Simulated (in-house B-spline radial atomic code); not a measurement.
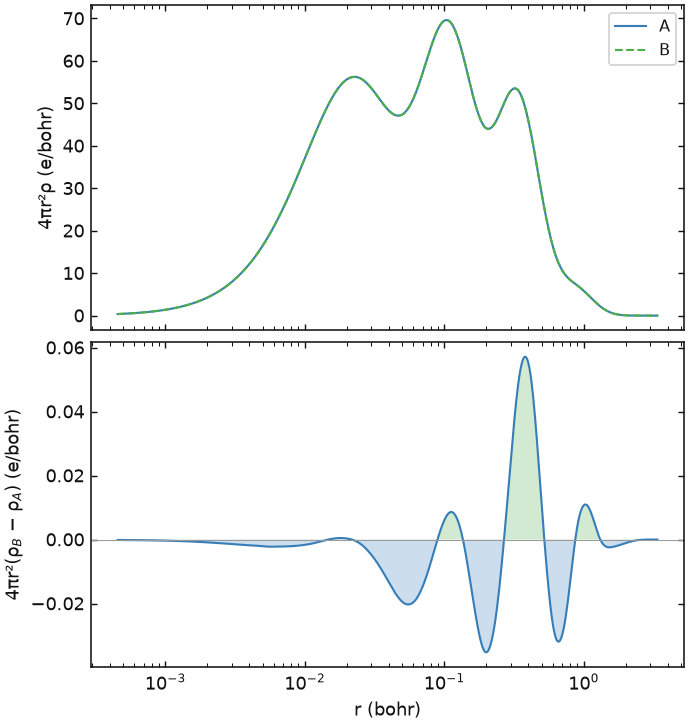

The Ru¹²⁺ ion in [Ar] 3d10 4s2 4p2 (high spin) was computed by two methods: CAM-B3LYP; PBE0. Both runs are scalar-relativistic, spin-polarised and spherical. Computed with an in-house B-spline radial code.

The plot shows both radial densities and the radial density of run B less that of run A; on the logarithmic r axis, areas aren't charges.

A is CAM-B3LYP and B is PBE0.

Question: How do the two densities differ?

Answer: B holds 0.012 electrons more than A where the difference is positive (most at r = 0.38 bohr) and as many fewer where it is negative (most at r = 0.20 bohr), out of 32 electrons.

Of two timed runs behind this, the shorter took 0.25 s of wall time and the longer 0.68 s, on one thread (processor not recorded).
